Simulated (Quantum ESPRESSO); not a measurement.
# Angle-resolved view of monolayer ScCl, part 10 of 12

Aim: the bands that angle-resolved photoemission would see on monolayer ScCl, and the vacuum level.

Quantum ESPRESSO 7.5; DFT, PBEsol, plane waves, ultrasoft GBRV pseudopotentials, scalar-relativistic.

So far, work function, upper face (eV): step 5 (planar potential and vacuum level) 4.49; step 9 (another cell) 4.66.

## Step 13: Maps in the surface zone

The bands are solved at chosen points on the fixed potential, and their plane-wave coefficients give each state's share by layer.

bands.in

```
&control
  calculation = 'bands'
  prefix = 'pes'
  outdir = './tmp'
  pseudo_dir = './pp'
  verbosity = 'high'
/
&system
  ibrav = 0
  nat = 4
  ntyp = 2
  ecutwfc = 40.0
  ecutrho = 200.0
  occupations = 'smearing'
  nbnd = 26
  smearing = 'fd'
  degauss = 0.00147
/
&electrons
  conv_thr = 2.4e-08
  mixing_beta = 0.3
  electron_maxstep = 120
  mixing_mode = 'local-TF'
  diago_full_acc = .true.
/
ATOMIC_SPECIES
Cl 35.4500 cl_pbesol_v1.4.uspp.F.UPF
Sc 44.9559 sc_pbesol_v1.uspp.F.UPF
CELL_PARAMETERS angstrom
 3.410542070 -0.000000000 0.000000000
 -1.705271030 2.953616070 0.000000000
 0.000000000 0.000000000 20.801412000
ATOMIC_POSITIONS crystal
Cl 0.333333330 0.666666670 0.637099900
Sc 0.000000000 0.000000000 0.560257410
Sc 0.666666670 0.333333330 0.439742590
Cl 0.333333330 0.666666670 0.362900100
K_POINTS crystal
82
 0.29706800 -0.25729100 0.00000000 1
 0.38493450 -0.30122420 0.00000000 1
 0.47280100 -0.34515750 0.00000000 1
 -0.43933250 -0.38909070 0.00000000 1
 -0.35146600 -0.43302400 0.00000000 1
 -0.26359950 -0.47695720 0.00000000 1
 ! [... 74 more points ...]
 -0.08786650 0.04393320 0.00000000 1
 0.00000000 0.00000000 0.00000000 1
```

Launch:

```sh
$ OMP_NUM_THREADS=1 mpirun -n 4 pw.x -nk 4 -in bands.in > bands.out
```

Output:

```text
[banner, memory and clock lines left out]
Program PWSCF v.7.5 starts

          URL

     Atomic positions and unit cell read from directory:
     ./tmp/pes.save/

     Message from routine setup:
     using ibrav=0 with symmetry is DISCOURAGED, use correct ibrav instead

     G-vector sticks info

     bravais-lattice index     =            0
     lattice parameter (alat)  =       6.4450  a.u.
     unit-cell volume          =    1414.0569 (a.u.)^3
     number of atoms/cell      =            4
     number of atomic types    =            2
     number of electrons       =        36.00
     number of Kohn-Sham states=           26
     kinetic-energy cutoff     =      40.0000  Ry
     charge density cutoff     =     200.0000  Ry
     Exchange-correlation= SLA  PW   PSX  PSC
                           (   1   4  10   8   0   0   0)

     celldm(1)=   6.444990  celldm(2)=   0.000000  celldm(3)=   0.000000
     celldm(4)=   0.000000  celldm(5)=   0.000000  celldm(6)=   0.000000

     crystal axes: (cart. coord. in units of alat)
               a(1) = (   1.000000  -0.000000   0.000000 )
               a(2) = (  -0.500000   0.866025   0.000000 )
               a(3) = (   0.000000   0.000000   6.099151 )

     reciprocal axes: (cart. coord. in units 2 pi/alat)
               b(1) = (  1.000000  0.577350 -0.000000 )
               b(2) = (  0.000000  1.154701 -0.000000 )
               b(3) = ( -0.000000 -0.000000  0.163957 )

     PseudoPot. # 1 for Cl read from file:
     ./pp/cl_pbesol_v1.4.uspp.F.UPF
     Pseudo is Ultrasoft + core correction, Zval =  7.0
     Generated by new atomic code, or converted to UPF format
     Using radial grid of  909 points,  6 beta functions with:
                l(1) =   0
                l(2) =   0
                l(3) =   1
                l(4) =   1
                l(5) =   2
                l(6) =   2
     Q(r) pseudized with  8 coefficients,  rinner =    1.300   1.300   1.300
                                                       1.300   1.300

     PseudoPot. # 2 for Sc read from file:
     ./pp/sc_pbesol_v1.uspp.F.UPF
     Pseudo is Ultrasoft + core correction, Zval = 11.0
     Generated by new atomic code, or converted to UPF format
     Using radial grid of  849 points,  6 beta functions with:
                l(1) =   0
                l(2) =   0
                l(3) =   1
                l(4) =   1
                l(5) =   2
                l(6) =   2
     Q(r) pseudized with  6 coefficients,  rinner =    1.200   1.200   1.200
                                                       1.200   1.200

     atomic species   valence    mass     pseudopotential
     Cl                7.00    35.45000     Cl( 1.00)
     Sc               11.00    44.95590     Sc( 1.00)

     12 Sym. Ops., with inversion, found ( 6 have fractional translation)

                                    s                        frac. trans.

      isym =  1     identity

 cryst.   s( 1) = (     1          0          0      )
                  (     0          1          0      )
                  (     0          0          1      )

 cart.    s( 1) = (  1.0000000 -0.0000000  0.0000000 )
                  (  0.0000000  1.0000000  0.0000000 )
                  (  0.0000000  0.0000000  1.0000000 )

      isym =  2     180 deg rotation - cart. axis [1,0,0]

 cryst.   s( 2) = (     1          0          0      )    f =(  0.3333333 )
                  (    -1         -1          0      )       ( -0.3333333 )
                  (     0          0         -1      )       (  0.0000000 )

 cart.    s( 2) = (  1.0000000 -0.0000000  0.0000000 )    f =(  0.5000000 )
                  (  0.0000000 -1.0000000  0.0000000 )       ( -0.2886751 )
                  (  0.0000000  0.0000000 -1.0000000 )       (  0.0000000 )

      isym =  3     120 deg rotation - cryst. axis [0,0,1]

 cryst.   s( 3) = (     0          1          0      )
                  (    -1         -1          0      )
                  (     0          0          1      )

 cart.    s( 3) = ( -0.5000000 -0.8660254  0.0000000 )
                  (  0.8660254 -0.5000000  0.0000000 )
                  (  0.0000000  0.0000000  1.0000000 )

      isym =  4     120 deg rotation - cryst. axis [0,0,-1]

 cryst.   s( 4) = (    -1         -1          0      )
                  (     1          0          0      )
                  (     0          0          1      )

 cart.    s( 4) = ( -0.5000000  0.8660254  0.0000000 )
                  ( -0.8660254 -0.5000000  0.0000000 )
                  (  0.0000000  0.0000000  1.0000000 )

      isym =  5     180 deg rotation - cryst. axis [0,1,0]

 cryst.   s( 5) = (    -1         -1          0      )    f =(  0.3333333 )
                  (     0          1          0      )       ( -0.3333333 )
                  (     0          0         -1      )       (  0.0000000 )

 cart.    s( 5) = ( -0.5000000 -0.8660254  0.0000000 )    f =(  0.5000000 )
                  ( -0.8660254  0.5000000  0.0000000 )       ( -0.2886751 )
                  (  0.0000000  0.0000000 -1.0000000 )       (  0.0000000 )

      isym =  6     180 deg rotation - cryst. axis [1,1,0]

 cryst.   s( 6) = (     0          1          0      )    f =(  0.3333333 )
                  (     1          0          0      )       ( -0.3333333 )
                  (     0          0         -1      )       (  0.0000000 )

 cart.    s( 6) = ( -0.5000000  0.8660254  0.0000000 )    f =(  0.5000000 )
                  (  0.8660254  0.5000000  0.0000000 )       ( -0.2886751 )
                  (  0.0000000  0.0000000 -1.0000000 )       (  0.0000000 )

      isym =  7     inversion

 cryst.   s( 7) = (    -1          0          0      )    f =(  0.3333333 )
                  (     0         -1          0      )       ( -0.3333333 )
                  (     0          0         -1      )       (  0.0000000 )

 cart.    s( 7) = ( -1.0000000  0.0000000  0.0000000 )    f =(  0.5000000 )
                  (  0.0000000 -1.0000000  0.0000000 )       ( -0.2886751 )
                  (  0.0000000  0.0000000 -1.0000000 )       (  0.0000000 )

      isym =  8     inv. 180 deg rotation - cart. axis [1,0,0]

 cryst.   s( 8) = (    -1          0          0      )
                  (     1          1          0      )
                  (     0          0          1      )

 cart.    s( 8) = ( -1.0000000  0.0000000  0.0000000 )
                  (  0.0000000  1.0000000  0.0000000 )
                  (  0.0000000  0.0000000  1.0000000 )

      isym =  9     inv. 120 deg rotation - cryst. axis [0,0,1]

 cryst.   s( 9) = (     0         -1          0      )    f =(  0.3333333 )
                  (     1          1          0      )       ( -0.3333333 )
[...]
Computing kpt #:    21  of    21 on this pool

     ethr =  6.67E-11,  avg # of iterations = 53.3

     End of band structure calculation

          k = 0.2971-0.1256 0.0000 (  6059 PWs)   bands (ev):

   -48.5374 -48.5109 -27.3690 -27.3529 -27.2761 -27.2283 -27.1756 -27.1671
   -15.8760 -15.8718  -4.8025  -4.7557  -4.6136  -4.4546  -3.4103  -3.3892
    -0.5799   0.7468   1.2333   2.1623   2.6566   3.1940   3.4069   3.6563
     3.7754   4.3390

          k = 0.3849-0.1256 0.0000 (  6036 PWs)   bands (ev):

   -48.5292 -48.5085 -27.3925 -27.3811 -27.2866 -27.2407 -27.1914 -27.1732
   -15.7537 -15.7504  -5.2149  -5.1577  -4.4173  -4.3380  -3.6086  -3.5997
    -0.3099   0.6912   0.9906   2.0998   2.8233   3.3865   3.5865   4.0624
     4.1173   4.3933

          k = 0.4728-0.1256 0.0000 (  6011 PWs)   bands (ev):

   -48.5220 -48.5074 -27.4159 -27.3991 -27.2884 -27.2478 -27.2082 -27.1814
   -15.6550 -15.6526  -5.4486  -5.4141  -4.2795  -4.2374  -3.8664  -3.8512
     0.0121   0.6689   0.8057   2.1414   2.9149   3.5836   3.7708   4.2997
     4.3417   4.5349

          k =-0.4393-0.7029 0.0000 (  6012 PWs)   bands (ev):

   -48.5171 -48.5076 -27.4214 -27.3997 -27.3041 -27.2564 -27.2131 -27.1889
   -15.5976 -15.5970  -5.4822  -5.4715  -4.2279  -4.1921  -4.1246  -4.1023
     0.2811   0.6441   0.7163   2.2919   2.9471   3.7422   3.9228   4.1975
     4.3040   4.6723

          k =-0.3515-0.7029 0.0000 (  6014 PWs)   bands (ev):

   -48.5160 -48.5078 -27.4100 -27.3877 -27.3229 -27.2686 -27.2153 -27.1878
   -15.5871 -15.5866  -5.3684  -5.3609  -4.3633  -4.3463  -4.1845  -4.1507
     0.2859   0.6875   0.7470   2.5389   2.9637   3.5071   3.8262   4.1604
     4.2686   4.7581

          k =-0.2636-0.7029 0.0000 (  6006 PWs)   bands (ev):

   -48.5184 -48.5075 -27.3966 -27.3829 -27.3279 -27.2625 -27.2231 -27.1811
[...]
4.3225   4.6886

          k =-0.1757 0.4518 0.0000 (  6021 PWs)   bands (ev):

[...]
4.3474   4.5531

          k =-0.0879 0.4518 0.0000 (  6025 PWs)   bands (ev):

[...]
4.2679   4.4801

          k = 0.0000 0.4518 0.0000 (  6032 PWs)   bands (ev):

[...]
4.1351   4.4923

          k = 0.2971-0.0377 0.0000 (  6076 PWs)   bands (ev):

[...]
3.7660   4.1794

          k = 0.3849-0.0377 0.0000 (  6037 PWs)   bands (ev):

[...]
4.1461   4.2856

          k = 0.4728-0.0377 0.0000 (  6012 PWs)   bands (ev):

[...]
4.3388   4.5404

          k =-0.4393-0.6151 0.0000 (  6025 PWs)   bands (ev):

[...]
4.2677   4.7925

          k =-0.3515-0.6151 0.0000 (  6038 PWs)   bands (ev):

[...]
4.1526   4.9724

          k =-0.2636-0.6151 0.0000 (  6018 PWs)   bands (ev):

[...]
k =-0.1757-0.6151 0.0000 (  6019 PWs)   bands (ev):

[...]
k =-0.0879-0.6151 0.0000 (  6010 PWs)   bands (ev):

[...]
k = 0.0000 0.5396 0.0000 (  6020 PWs)   bands (ev):

[...]
k = 0.2971 0.0502 0.0000 (  6076 PWs)   bands (ev):

[...]
k = 0.3849 0.0502 0.0000 (  6041 PWs)   bands (ev):

[...]
k = 0.4728 0.0502 0.0000 (  6014 PWs)   bands (ev):

[...]
k =-0.4393-0.5272 0.0000 (  6019 PWs)   bands (ev):

[...]
k =-0.3515-0.5272 0.0000 (  6036 PWs)   bands (ev):

[...]
k =-0.2636-0.5272 0.0000 (  6025 PWs)   bands (ev):

[...]
k =-0.1757-0.5272 0.0000 (  6024 PWs)   bands (ev):

[...]
k =-0.0879-0.5272 0.0000 (  6008 PWs)   bands (ev):

[...]
k = 0.0000-0.5272 0.0000 (  6026 PWs)   bands (ev):

[...]
k =-0.3849 0.0502 0.0000 (  6041 PWs)   bands (ev):

[...]
k = 0.2971 0.1380 0.0000 (  6055 PWs)   bands (ev):

[...]
k = 0.3849 0.1380 0.0000 (  6032 PWs)   bands (ev):

[...]
k = 0.4728 0.1380 0.0000 (  6021 PWs)   bands (ev):

[...]
k =-0.4393-0.4393 0.0000 (  6006 PWs)   bands (ev):

[...]
k =-0.3515-0.4393 0.0000 (  6021 PWs)   bands (ev):

[...]
k =-0.2636-0.4393 0.0000 (  6003 PWs)   bands (ev):

[...]
k = 0.0000-0.4393 0.0000 (  6027 PWs)   bands (ev):

[...]
k = 0.2971 0.2259 0.0000 (  6047 PWs)   bands (ev):

[...]
k = 0.3849 0.2259 0.0000 (  6028 PWs)   bands (ev):

[...]
k = 0.4728 0.2259 0.0000 (  6016 PWs)   bands (ev):

[...]
k = 0.0000-0.3515 0.0000 (  6045 PWs)   bands (ev):

[...]
k = 0.2971 0.3138 0.0000 (  6036 PWs)   bands (ev):

[...]
k = 0.3849 0.3138 0.0000 (  6017 PWs)   bands (ev):

[...]
k = 0.4728 0.3138 0.0000 (  6015 PWs)   bands (ev):

[...]
k = 0.0000-0.2636 0.0000 (  6087 PWs)   bands (ev):

[...]
k = 0.2971 0.4016 0.0000 (  6008 PWs)   bands (ev):

[...]
k = 0.3849 0.4016 0.0000 (  6019 PWs)   bands (ev):

[...]
k = 0.4728 0.4016 0.0000 (  6009 PWs)   bands (ev):

[...]
k = 0.0000-0.1757 0.0000 (  6073 PWs)   bands (ev):

[...]
k = 0.2971 0.4895 0.0000 (  6020 PWs)   bands (ev):

[...]
k = 0.3849 0.4895 0.0000 (  6030 PWs)   bands (ev):

[...]
k = 0.4728 0.4895 0.0000 (  6015 PWs)   bands (ev):

[...]
k =-0.4393-0.0879 0.0000 (  6034 PWs)   bands (ev):

[...]
k =-0.3515-0.0879 0.0000 (  6056 PWs)   bands (ev):

[...]
k =-0.2636-0.0879 0.0000 (  6072 PWs)   bands (ev):

[...]
k =-0.1757-0.0879 0.0000 (  6089 PWs)   bands (ev):

[...]
k =-0.0879-0.0879 0.0000 (  6077 PWs)   bands (ev):

[...]
k = 0.0000-0.0879 0.0000 (  6089 PWs)   bands (ev):

[...]
k = 0.2971 0.5774 0.0000 (  6036 PWs)   bands (ev):

[...]
k = 0.3849 0.5774 0.0000 (  6024 PWs)   bands (ev):

[...]
4.1702   4.9547

          k = 0.4728 0.5774 0.0000 (  6008 PWs)   bands (ev):

[...]
4.3175   4.7020

          k =-0.4393-0.0000 0.0000 (  6017 PWs)   bands (ev):

[...]
4.2864   4.4476

          k =-0.3515 0.0000 0.0000 (  6041 PWs)   bands (ev):

[...]
4.0223   4.2019

          k =-0.2636-0.0000 0.0000 (  6071 PWs)   bands (ev):

[...]
3.6006   4.1534

          k =-0.1757 0.0000 0.0000 (  6091 PWs)   bands (ev):

[...]
-16.0917 -16.0802  -5.0229  -4.7840  -3.7788  -3.7019  -3.2005  -3.1756
    -0.8989   0.8439   1.8150   2.3715   2.5066   2.7112   3.0011   3.2509
     3.3360   4.1057

          k =-0.0879-0.0000 0.0000 (  6079 PWs)   bands (ev):

   -48.5564 -48.5188 -27.4066 -27.2236 -27.1949 -27.1748 -27.1636 -27.1528
   -16.1772 -16.1612  -5.1955  -4.9025  -3.2586  -3.2447  -3.0931  -3.0651
    -1.0609   0.8548   2.1356   2.2985   2.4299   2.7971   2.8785   3.1081
     3.1786   4.0163

          k = 0.0000 0.0000 0.0000 (  6091 PWs)   bands (ev):

   -48.5583 -48.5197 -27.4119 -27.1950 -27.1906 -27.1906 -27.1506 -27.1506
   -16.2076 -16.1899  -5.2581  -4.9463  -3.0607  -3.0607  -3.0299  -3.0299
    -1.1432   0.8490   2.2837   2.2837   2.3807   2.8328   2.8328   3.1064
     3.1064   4.0894

     XML data file, pseudopotentials, collected wavefunctions

                                        0.00s GPU  (    1131 calls)
```

Run time: 48 s. Hardware: 4 MPI ranks of Intel Xeon 6975P-C (Granite Rapids), shared host.

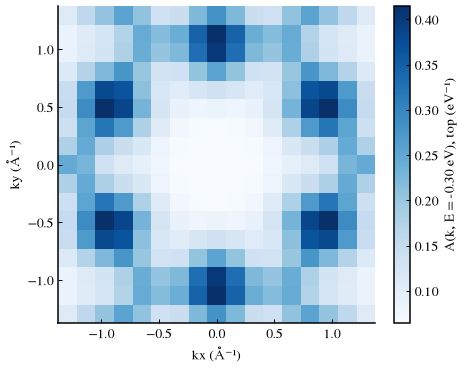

A(k, E = -0.30 eV), top over kx and ky. Zero: Fermi level; centre [0, 0, 0]; axes [1, 0, 0], [0, 1, 0].

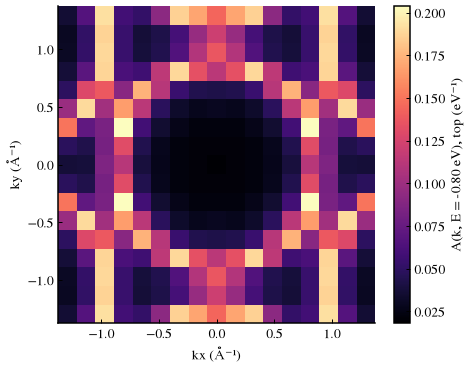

A(k, E = -0.80 eV), top over kx and ky. Zero: Fermi level; centre [0, 0, 0]; axes [1, 0, 0], [0, 1, 0].

Levels are drawn here with a half width of 0.15 eV, so heights of A(k,E) don't compare between steps with other widths.

In the map at -0.30 eV the intensity peaks 1.09 Å⁻¹ from the map's centre (the map runs past the first zone), and 68 % of the points pass 30 % of that peak; the grid step of 0.16 Å⁻¹ is coarse against sharp contours.

[end of part 10 of 12]

[Logs are printed without paths, hosts, clocks, repeated set-up lines and the standing remarks that a program may print on its own settings, such as how far it seeks lower states.]

[Hosts, paths, dates, database ids (printed as entryN), source tags and the programs' standing remarks are cut or masked in the printed files.]

[Maps of the electrostatic potential energy from the unnamed code leave out the sawtooth potential of an applied field or a dipole correction, so their vacuum need not be flat; work functions include it.]
